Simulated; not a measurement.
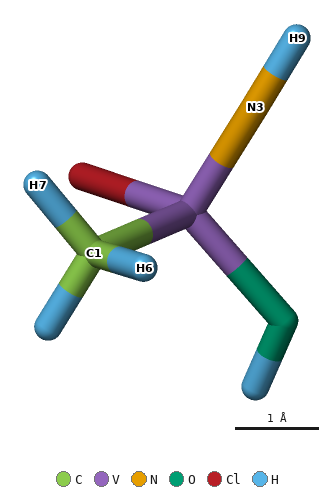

Figure 1. The starting structure (stick view, seen at a tilt; atoms are numbered from 1 in the order of the input). Sticks mark near contacts. Bond lengths as drawn: Cl–V 2.17 Å, C–H 1.09 Å, C–V 2.00 Å, H–N 1.01 Å, H–O 0.97 Å, N–V 1.60 Å and O–V 1.77 Å.

## CH$_{5}$ClNOV: molecular dynamics (part 1 of 2)

CH$_{5}$ClNOV, computed with UKS BLYP/def2-SVP.

The geometry comes from this level: PBE0-D4/def2-TZVP. Figures and captions count atoms from 1; the log counts them from 0 in places.

The input
```yaml
crystal:
  periodic: [false, false, false]
  atoms:
    - {symbol: C, position_ang: [-1.243437, -0.389684, -0.392860]}
    - {symbol: V, position_ang: [0.508222, 0.376901, 0.207235]}
    - {symbol: N, position_ang: [0.804373, -0.439334, 1.550415]}
    - {symbol: O, position_ang: [1.707218, -0.105332, -0.998632]}
    - {symbol: Cl, position_ang: [0.231833, 2.503078, 0.520139]}
    - {symbol: H, position_ang: [-1.172006, -1.469703, -0.520431]}
    - {symbol: H, position_ang: [-1.989757, -0.151830, 0.368504]}
    - {symbol: H, position_ang: [-1.499762, 0.096217, -1.339772]}
    - {symbol: H, position_ang: [1.052552, -0.862124, 2.434980]}
    - {symbol: H, position_ang: [1.683766, 0.390710, -1.826579]}
basis:
  gaussian: {orbitals: def2-SVP}
magnetization: {spin_polarized: true, initial_magnetization: 0}
hamiltonian: {xc: {name: BLYP}}
md: {timestep: 2 fs, n_steps: 20, ensemble: nvt_langevin, temperature: 1500, initial_velocities: maxwell_boltzmann, friction: 0.01, seed: 301}
```

Run as:
```bash
dft run in.yaml --threads 4 --pin off --events-out ev --progress --plain --max-ram 10444MiB
```

The program's output
```
Functional definition: BLYP
  name "BLYP"
  cite "Becke, Phys. Rev. A 38, 3098 (1988) doi:10.1103/PhysRevA.38.3098"
  cite "Lee, Yang & Parr, Phys. Rev. B 37, 785 (1988) doi:10.1103/PhysRevB.37.785"
  parameter beta = 0.0042
  parameter a = 0.04918
  parameter b = 0.132
  parameter c = 0.2533
  parameter d = 0.349
  exchange = b88_x(beta = beta)
  correlation = lyp_c(a = a, b = b, c = c, d = d)
1340 factors; their error is unknown
mean field evaluation 1: about -42832.1676 eV, gradient 7.9e1 eV
mean field evaluation 2: about -42424.2139 eV, gradient 3.0e2 eV
mean field evaluation 4: about -42807.1905 eV, gradient 1.3e2 eV
mean field evaluation 8: about -42857.7823 eV, gradient 2.4e-1 eV
mean field -42857.78307190 eV, -1574.9944778438 hartree, gradient 9.5e-6 eV, S^2 0.000000; 0 other end points of the search recorded, 0 dependent functions left out
the calculation of the forces begins
reference -42857.78350704 eV, -1574.9944938346 hartree; 33, 33 occupied and 83, 83 virtual orbitals, 1340 factors
md step     0: t =     0.00 fs  T =  1350.0 K  F+E_penalty+E_count = -42857.78307190 eV  E_kin = 1.745010 eV  (55 SCF iters)
these checks for a lower state are left out or cut short: starts, cluster_reference, orbital_swaps, neighbouring_geometries, increment
1340 factors; their error is unknown
mean field evaluation 16: about -42857.2788 eV, gradient 9.2e-4 eV
mean field -42857.27875145 eV, -1574.9759444089 hartree, gradient 1.4e-5 eV, S^2 0.000000; 0 other end points of the search recorded, 0 dependent functions left out
[... from here on the field's lines of each further geometry are left out, up to the last ...]
md step     1: t =     2.00 fs  T =  1038.3 K  F+E_penalty+E_count = -42857.27875145 eV  E_kin = 1.342120 eV  (38 SCF iters)
md step     2: t =     4.00 fs  T =   951.5 K  F+E_penalty+E_count = -42857.18396863 eV  E_kin = 1.229904 eV  (39 SCF iters)
md step     3: t =     6.00 fs  T =   923.9 K  F+E_penalty+E_count = -42857.11100920 eV  E_kin = 1.194223 eV  (40 SCF iters)
md step     4: t =     8.00 fs  T =   725.6 K  F+E_penalty+E_count = -42856.99479539 eV  E_kin = 0.937905 eV  (40 SCF iters)
md step     5: t =    10.00 fs  T =   919.7 K  F+E_penalty+E_count = -42857.20696635 eV  E_kin = 1.188866 eV  (39 SCF iters)
md step     6: t =    12.00 fs  T =  1025.1 K  F+E_penalty+E_count = -42857.42528782 eV  E_kin = 1.325012 eV  (40 SCF iters)
md step     7: t =    14.00 fs  T =   686.3 K  F+E_penalty+E_count = -42857.05870563 eV  E_kin = 0.887099 eV  (39 SCF iters)
md step     8: t =    16.00 fs  T =   811.0 K  F+E_penalty+E_count = -42857.23045913 eV  E_kin = 1.048292 eV  (40 SCF iters)
md step     9: t =    18.00 fs  T =   675.8 K  F+E_penalty+E_count = -42856.87936368 eV  E_kin = 0.873492 eV  (39 SCF iters)
md step    10: t =    20.00 fs  T =   712.4 K  F+E_penalty+E_count = -42856.70001910 eV  E_kin = 0.920853 eV  (40 SCF iters)
md step    11: t =    22.00 fs  T =   927.1 K  F+E_penalty+E_count = -42857.15538459 eV  E_kin = 1.198358 eV  (39 SCF iters)
md step    12: t =    24.00 fs  T =   601.4 K  F+E_penalty+E_count = -42856.41948497 eV  E_kin = 0.777401 eV  (40 SCF iters)
md step    13: t =    26.00 fs  T =  1005.9 K  F+E_penalty+E_count = -42856.97561868 eV  E_kin = 1.300280 eV  (40 SCF iters)
md step    14: t =    28.00 fs  T =   938.8 K  F+E_penalty+E_count = -42856.96184774 eV  E_kin = 1.213428 eV  (40 SCF iters)
md step    15: t =    30.00 fs  T =   864.5 K  F+E_penalty+E_count = -42856.54502411 eV  E_kin = 1.117453 eV  (39 SCF iters)
md step    16: t =    32.00 fs  T =  1409.9 K  F+E_penalty+E_count = -42857.29847556 eV  E_kin = 1.822419 eV  (45 SCF iters)
md step    17: t =    34.00 fs  T =  1006.5 K  F+E_penalty+E_count = -42856.40184401 eV  E_kin = 1.301017 eV  (41 SCF iters)
md step    18: t =    36.00 fs  T =   856.5 K  F+E_penalty+E_count = -42856.61275720 eV  E_kin = 1.107116 eV  (38 SCF iters)
md step    19: t =    38.00 fs  T =  1047.8 K  F+E_penalty+E_count = -42856.71306417 eV  E_kin = 1.354424 eV  (39 SCF iters)
the calculation of the forces begins
reference -42856.35925412 eV, -1574.9421535052 hartree; 33, 33 occupied and 83, 83 virtual orbitals, 1340 factors
1340 factors; their error is unknown
mean field evaluation 160: about -42754.0731 eV, gradient 1.8e2 eV
mean field -42856.35882544 eV, -1574.9421377515 hartree, gradient 2.1e-5 eV, S^2 0.000000; 1 other end points of the search recorded, 0 dependent functions left out
the calculation of the forces begins
reference -42856.35925412 eV, -1574.9421535052 hartree; 33, 33 occupied and 83, 83 virtual orbitals, 1340 factors
md step    20: t =    40.00 fs  T =   820.3 K  F+E_penalty+E_count = -42856.35882544 eV  E_kin = 1.060313 eV  (29 SCF iters)
```

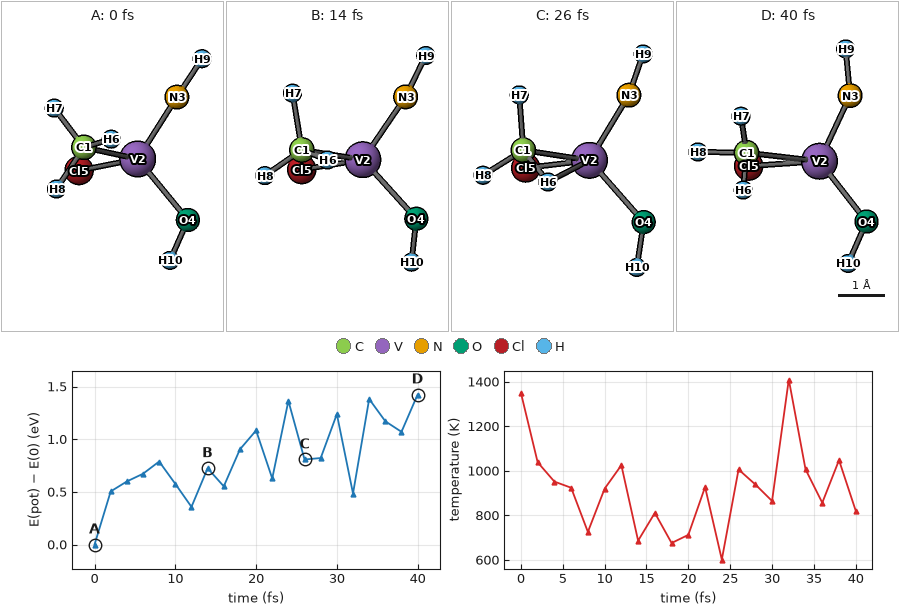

Figure 2. Frames of the molecular dynamics (ball-and-stick, seen at a tilt) above the curves, on which the letters mark them. The trajectory kept here has 21 frames over 40 fs. The temperature starts at 1350 K, ranges from 601 to 1410 K and averages 926 K over the second half. The potential energy ends 1.424 eV above its first value. After an unweighted best fit of the last frame on the first, the root-mean-square displacement is 0.68 Å, and H8 has moved furthest (1.22 Å).

```
Total energy: -42856.35925412 eV, -1574.9421535052 hartree
Atom 0 at    -1.391275    -0.181374    -0.166240 Å, force     0.784508     4.464624    -4.764915 eV/Å
Atom 1 at     0.673003     0.445232     0.219950 Å, force    -3.076256     2.435202    -2.570937 eV/Å
Atom 2 at     1.013218    -0.084004     1.672617 Å, force     0.383562    -1.035522     3.534459 eV/Å
Atom 3 at     1.601514    -0.270292    -1.124180 Å, force     0.281944    -0.098830    -0.615671 eV/Å
Atom 4 at    -0.000041     2.620625     0.458401 Å, force     0.812898    -0.713980    -0.184673 eV/Å
Atom 5 at    -1.641117    -0.723789    -1.196911 Å, force     0.941665     1.308885     1.202471 eV/Å
Atom 6 at    -1.884323    -0.778573     0.427752 Å, force    -2.362773    -4.004401     4.486027 eV/Å
Atom 7 at    -2.090435     0.821138    -0.071049 Å, force     1.743762    -1.899339    -0.601096 eV/Å
Atom 8 at     0.852451     0.023574     2.730755 Å, force     0.381760    -0.293669    -1.484154 eV/Å
Atom 9 at     1.389462     0.021188    -2.061484 Å, force     0.108930    -0.162970     0.998489 eV/Å
Dipole moment:     0.023665    -0.084100    -0.033060 e Å
```

Trajectory as extended XYZ (Å, eV, eV/Å), 21 frames, from step=0 to step=20
```
10
Properties=species:S:1:pos:R:3:forces:R:3 step=0 time_fs=0.0 energy=-42857.78307 temperature=1350.0
C    -1.2434   -0.3897   -0.3929    0.0183   0.0072  -0.0500
V     0.5082    0.3769    0.2072   -0.1672   0.5814  -0.6817
N     0.8044   -0.4393    1.5504    0.1109  -0.3685   0.4745
O     1.7072   -0.1053   -0.9986    0.4655  -0.6306   0.3351
Cl    0.2318    2.5031    0.5201   -0.0500   0.5467   0.0835
H    -1.1720   -1.4697   -0.5204    0.0120  -0.5711  -0.0667
H    -1.9898   -0.1518    0.3685   -0.3859   0.1060   0.3842
H    -1.4998    0.0962   -1.3398   -0.1457   0.2274  -0.4721
H     1.0526   -0.8621    2.4350    0.1976  -0.3387   0.6832
H     1.6838    0.3907   -1.8266   -0.0553   0.4401  -0.6898
10
Properties=species:S:1:pos:R:3:forces:R:3 step=1 time_fs=2.0 energy=-42857.27875 temperature=1038.3
C    -1.2228   -0.3709   -0.3788   -1.7259  -1.4612   3.9888
V     0.5116    0.3725    0.2069   -0.1921   1.3499  -1.0620
N     0.8363   -0.4297    1.5370    0.9996  -1.8544   3.7191
O     1.7034   -0.1121   -0.9919    0.7177  -0.0229  -0.9499
Cl    0.2162    2.5048    0.5152    0.0057   0.4388   0.0753
H    -1.1972   -1.4497   -0.6229    0.0032  -0.1754   0.3844
H    -2.0764   -0.1334    0.4723    1.9366  -0.8056  -1.4172
H    -1.6296    0.0969   -1.1886   -0.9894   1.9699  -3.1907
H     1.1309   -0.8313    2.5134   -0.6009   0.7836  -2.0070
H     1.7512    0.4029   -1.8396   -0.1547  -0.2226   0.4593
10
Properties=species:S:1:pos:R:3:forces:R:3 step=2 time_fs=4.0 energy=-42857.18397 temperature=951.5
C    -1.2075   -0.3539   -0.3538   -4.2962  -0.3807   0.7794
V     0.5158    0.3687    0.2058    0.0474   1.7101  -0.8932
N     0.8726   -0.4232    1.5379    0.9200  -1.6211   3.5093
O     1.7028   -0.1196   -0.9886    0.8556  -0.0002  -1.0769
Cl    0.2012    2.5096    0.5110    0.0694   0.2682   0.0636
H    -1.2178   -1.4247   -0.7151    0.0512   0.3449   0.7675
H    -2.0757   -0.1450    0.5399    2.2738  -0.9919  -1.6163
H    -1.7935    0.1668   -1.1633    0.9102   0.3101  -0.1515
H     1.1855   -0.7772    2.5199   -0.5946   0.6083  -1.8833
H     1.8007    0.3947   -1.8335   -0.2367  -0.2478   0.5015
10
Properties=species:S:1:pos:R:3:forces:R:3 step=3 time_fs=6.0 energy=-42857.11101 temperature=923.9
C    -1.2050   -0.3383   -0.3227   -5.2617  -0.1441  -1.4999
V     0.5193    0.3648    0.2029    0.4595   1.7053  -0.2561
N     0.9128   -0.4183    1.5489   -0.2700  -0.2252   0.0496
O     1.7008   -0.1249   -0.9899    0.7697  -0.4875  -0.3165
Cl    0.1879    2.5154    0.5055    0.1256   0.0736   0.0455
H    -1.2401   -1.3953   -0.7741    0.1475   0.7608   0.9754
H    -1.9968   -0.1971    0.5551    1.5543  -0.8025  -0.9384
H    -1.9352    0.2502   -1.1494    2.2860  -0.7166   1.3042
H     1.1951   -0.7180    2.4650    0.3307  -0.4186   0.9862
H     1.8308    0.3728   -1.8147   -0.1417   0.2547  -0.3500
10
Properties=species:S:1:pos:R:3:forces:R:3 step=4 time_fs=8.0 energy=-42856.99479 temperature=725.6
C    -1.2183   -0.3225   -0.2934   -2.8798  -0.0932  -4.5621
V     0.5218    0.3654    0.1999    0.8226   1.5722   0.2431
N     0.9514   -0.4107    1.5573   -0.9040   0.4200  -1.6334
O     1.6992   -0.1292   -0.9932    0.7454  -0.4228  -0.4458
Cl    0.1759    2.5215    0.5023    0.1602  -0.0510   0.0301
H    -1.2488   -1.3468   -0.7910    0.2191   0.5275   0.7716
H    -1.8642   -0.2754    0.5300   -1.1722  -0.4103   2.1849
H    -1.9984    0.3155   -1.1004    2.5171  -1.0071   1.5546
H     1.2086   -0.6900    2.4619    0.6608  -0.7422   2.1154
H     1.8600    0.3645   -1.8174   -0.1691   0.2068  -0.2583
10
Properties=species:S:1:pos:R:3:forces:R:3 step=5 time_fs=10.0 energy=-42857.20697 temperature=919.7
C    -1.2415   -0.3036   -0.2797   -1.0096   0.9004  -4.8639
V     0.5234    0.3710    0.1973    1.0399   1.3414   0.5936
N     0.9833   -0.3993    1.5622   -0.3122  -0.3103   0.9231
O     1.6984   -0.1344   -1.0010    0.8031   0.0602  -1.1193
Cl    0.1631    2.5268    0.5023    0.1807  -0.0847   0.0093
H    -1.2250   -1.2774   -0.7775    0.2138  -0.6409  -0.0094
H    -1.7893   -0.3588    0.5636   -2.2219  -0.5035   3.7948
H    -1.9626    0.3483   -1.0015    1.8346  -0.7345   1.0803
H     1.2514   -0.6875    2.5386   -0.1709   0.2017  -0.8764
H     1.8973    0.3778   -1.8283   -0.3573  -0.2299   0.4679
10
Properties=species:S:1:pos:R:3:forces:R:3 step=6 time_fs=12.0 energy=-42857.42529 temperature=1025.1
C    -1.2692   -0.2775   -0.2806   -0.5977  -1.3304   3.2018
V     0.5248    0.3793    0.1954    1.2452   0.9097   0.9342
N     1.0082   -0.3865    1.5703   -0.3257  -0.2756   1.1226
O     1.6988   -0.1430   -1.0168    0.5650   0.1786  -0.9091
Cl    0.1502    2.5319    0.5032    0.1934  -0.0950  -0.0246
H    -1.1852   -1.2262   -0.7543    0.1984  -1.5417  -0.7296
H    -1.8099   -0.4674    0.7259    0.5138   0.2955  -1.1272
H    -1.8572    0.3550   -0.8697   -1.0644   1.6897  -1.3813
H     1.2758   -0.6688    2.5720   -0.3428   0.3982  -1.5524
H     1.9264    0.3703   -1.8357   -0.3851  -0.2291   0.4656
```

The run behind this (10 atoms in its input) took 32 s of wall time on 4 threads of Intel Xeon 6975P-C. The host was shared with other jobs. The program was a development build.
